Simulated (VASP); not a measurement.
# La2O3: X-ray absorption with a core hole, part 3 of 3

Aim: an X-ray absorption edge of La2O3 by the supercell core-hole method. The cell has space group P-3m1, a computed entry that need not be the common form of this compound. The start is a computed cell from the Materials Project.

VASP 6.6.1, plane waves and PAW; the level of theory is named at each step.

So far. Step 3 (K edge, Wyckoff site O a, full hole): The smoothed xx curve reaches a tenth of its top at about 524 eV.

## Step 4: K edge, Wyckoff site O a, no hole (continued)

Level of this step: supercell core-hole method, PBE, no hole; plane waves and PAW (O, La, O) (VASP).

OUTCAR, selected parts (step 4):

```text
 Found      6 irreducible k-points:

   NELECT =     120.0000    total number of electrons

 the core state eigenenergies are
   1-  1s   -497.5161
   2-  1s -38725.0521  2s  -6150.4953  2p  -5509.9849  3s  -1302.7254  3p  -1098.3059
       3d   -804.8980  4s   -250.2427  4p   -183.8186  4d    -87.7770
   3-  1s -38725.0521  2s  -6150.4953  2p  -5509.9849  3s  -1302.7254  3p  -1098.3059
       3d   -804.8980  4s   -250.2427  4p   -183.8186  4d    -87.7770
   4-  1s -38725.0521  2s  -6150.4953  2p  -5509.9849  3s  -1302.7254  3p  -1098.3059
       3d   -804.8980  4s   -250.2427  4p   -183.8186  4d    -87.7770
   5-  1s -38725.0521  2s  -6150.4953  2p  -5509.9849  3s  -1302.7254  3p  -1098.3059
       3d   -804.8980  4s   -250.2427  4p   -183.8186  4d    -87.7770
   6-  1s -38725.0521  2s  -6150.4953  2p  -5509.9849  3s  -1302.7254  3p  -1098.3059
       3d   -804.8980  4s   -250.2427  4p   -183.8186  4d    -87.7770
   7-  1s -38725.0521  2s  -6150.4953  2p  -5509.9849  3s  -1302.7254  3p  -1098.3059
       3d   -804.8980  4s   -250.2427  4p   -183.8186  4d    -87.7770
   8-  1s   -497.5162
   9-  1s   -497.5162
  10-  1s   -497.6687
  11-  1s   -497.6687
  12-  1s   -497.6687
  13-  1s   -497.6687
  14-  1s   -497.6687
  15-  1s   -497.6687

 E-fermi :   6.2895

 k-point     1 :       0.0000    0.0000    0.0000
  band No.  band energies     occupation
    ...
     56       5.6043      2.00000
     57       5.6043      2.00000
     58       5.7857      2.00000
     59       5.7857      2.00000
     60       5.8616      2.00000
     61      10.1119      0.00000
     62      10.1119      0.00000
     63      10.2965      0.00000
     64      10.5777      0.00000
     65      10.5777      0.00000
    ...

 k-point     2 :       0.3333   -0.0000    0.0000
  band No.  band energies     occupation
    ...
     56       5.6391      2.00000
     57       5.7256      2.00000
     58       5.7357      2.00000
     59       5.7907      2.00000
     60       5.9349      2.00000
     61      10.1727      0.00000
     62      10.3322      0.00000
     63      10.3990      0.00000
     64      10.5565      0.00000
     65      10.6258      0.00000
    ...

  Total       -3.2587871     -3.2587871     -2.7038391      0.0000002      0.0000000      0.0000000
  in kB      -21.2802948    -21.2802948    -17.6564136      0.0000012      0.0000000      0.0000000
  external PRESSURE =     -20.0723344 kB  Pullay stress =       0.0000000 kB

 POSITION                                       TOTAL-FORCE (eV/Angst)
 -----------------------------------------------------------------------------------
     -7.86156      0.00000      0.00000        -0.000000      0.000000     -0.000000
     -1.96539     -1.13472      1.50498         0.000015      0.000007      0.003096
     -3.93078      2.26944      1.50498        -0.000013      0.000009      0.003096
     -5.89617     -1.13472      1.50498        -0.000001     -0.000016      0.003096
     -5.89617      1.13472      4.60697         0.000001      0.000016     -0.003096
     -1.96539      1.13472      4.60697         0.000013     -0.000009     -0.003096
     -3.93078     -2.26944      4.60697        -0.000015     -0.000007     -0.003096
     -3.93078      0.00000      0.00000        -0.000000     -0.000000     -0.000002
      0.00000      0.00000      0.00000        -0.000000      0.000000      0.000002
     -1.96539     -1.13472      3.94765         0.000000      0.000001     -0.000588
     -3.93078      2.26944      3.94765        -0.000001     -0.000000     -0.000588
     -5.89617     -1.13472      3.94765         0.000000     -0.000001     -0.000588
     -5.89617      1.13472      2.16430        -0.000000      0.000001      0.000588
     -1.96539      1.13472      2.16430         0.000001      0.000000      0.000588
     -3.93078     -2.26944      2.16430        -0.000000     -0.000001      0.000588
 -----------------------------------------------------------------------------------
    total drift:                               -0.000003      0.000000      0.000003

  FREE ENERGIE OF THE ION-ELECTRON SYSTEM (eV)
  ---------------------------------------------------
  free  energy   TOTEN  =      -125.6124112571 eV

  energy  without entropy=     -125.6124112571  energy(sigma->0) =     -125.61241126

[... 9 parts as in an earlier step ...]

[... 4 further parts left out ...]
```

Numbers from this step:

```
free energy (TOTEN) : -125.6124 eV
Fermi energy        : 6.290 eV
pressure            : -2.007 GPa
```

The imaginary dielectric function times 10^5 has structure finer than the step of the table below, so its rows give means over 2.5 eV, whole bins alone (the curve runs from 521 to 566 eV). Peaks (eV: height): xx 526.95: 29.1, 531.09: 28.3, 543.91: 10.9; zz 526.46: 23.1, 529.87: 32.5, 534.74: 12.2, 538.96: 13.3, 548.86: 12.9.

Smoothed further by a Gaussian, to a width of roughly 1 to 1.2 eV in all; heights scale with one over the cell volume; the energy axis is the program's own, and the fall at its high end is where NBANDS ends. The imaginary dielectric function times 10^5 by photon energy; means over each step:

| photon energy (eV) | xx | zz |
| --- | --- | --- |
| 522.5 | 0.00691 | 0.00786 |
| 525.0 | 7.25 | 5.82 |
| 527.5 | 20.3 | 16.9 |
| 530.0 | 14.1 | 23.1 |
| 532.5 | 13.3 | 2.68 |
| 535.0 | 6.89 | 8.85 |
| 537.5 | 4.34 | 7.31 |
| 540.0 | 6.47 | 10.1 |
| 542.5 | 7.46 | 4.43 |
| 545.0 | 8.54 | 5.56 |
| 547.5 | 9.11 | 8.10 |
| 550.0 | 2.39 | 4.11 |
| 552.5 | 8.0e-5 | 3.4e-5 |

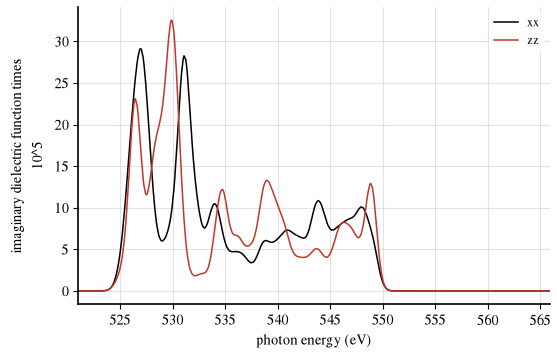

Imaginary dielectric function times 10^5, plotted against photon energy.

The smoothed xx curve reaches a tenth of its top at about 525 eV.

## Step 5: Summary

This step: supercell core-hole method, PBE; plane waves and PAW (VASP 6.6.1).

No new run; the numbers come from the runs before.

Core-hole runs:

```
site       hole  cost (core minutes)
 O a  full hole                  3.2
 O a    no hole                 3.07
```

## Step 6: What came out

```
K edge of O a, full hole : xx reaches a tenth of its top at 524.46 eV on the program's axis; share within the next 5 eV of the next 20 eV: 35 %
K edge of O a, no hole   : xx reaches a tenth of its top at 524.79 eV on the program's axis; share within the next 5 eV of the next 20 eV: 36 %
```

The O K edge, for light polarised along x, reaches a tenth of its top at 524.46 eV on the program's axis. That mark passes over any weaker pre-edge, and only dipole transitions enter. In the charged run (full hole) weight just under or at the onset may be a state bound to the hole or the highest filled band counted as a final state; this wasn't checked, so onset and share of that run are in doubt. Share of the first 20 eV of absorption that lies within 5 eV of the onset: 36 % with no hole and 35 % with full hole. Measured from each run's own onset, the share hardly changes. One site of the element was run (Wyckoff letter a). With 15 atoms and a 3×3×3 mesh the peak shapes still carry the imprint of the mesh, and the holes are close enough to feel one another. The fall at the high end is where NBANDS ends. The other core electrons stay frozen, so neither the program's energy axis nor the change of TOTEN is an excitation energy; spectra are aligned at the onset when set beside measurement. Not tabulated here, as repeats of values shown or as unfit to read for their mesh, reference level or band range: gaps (K edge, supercell without a hole); pressures of a box with vacuum or a charge (K edge); core levels (K edge).

Measured cost of this study's runs, whether or not they are used above (VASP, PBE, La2O3, 15 atoms, k-mesh 3×3×3, cutoff 400 eV), all on 8 MPI ranks of Intel Xeon 6975P-C (Granite Rapids), shared host:

| run | wall time |
| --- | --- |
| SCF | 11 s |
| SCF and core-level spectrum, with a core hole | 24 s |
| SCF and core-level spectrum | 23 s |

[Lines on the potential files, build, host, timing and source positions are cut from VASP's logs without a mark.]

[Logs are printed without paths, hosts, clocks, repeated set-up lines and the standing remarks that a program may print on its own settings, such as how far it seeks lower states.]

[Hosts, paths, dates, database ids (printed as entryN), source tags and the programs' standing remarks are cut or masked in the printed files.]
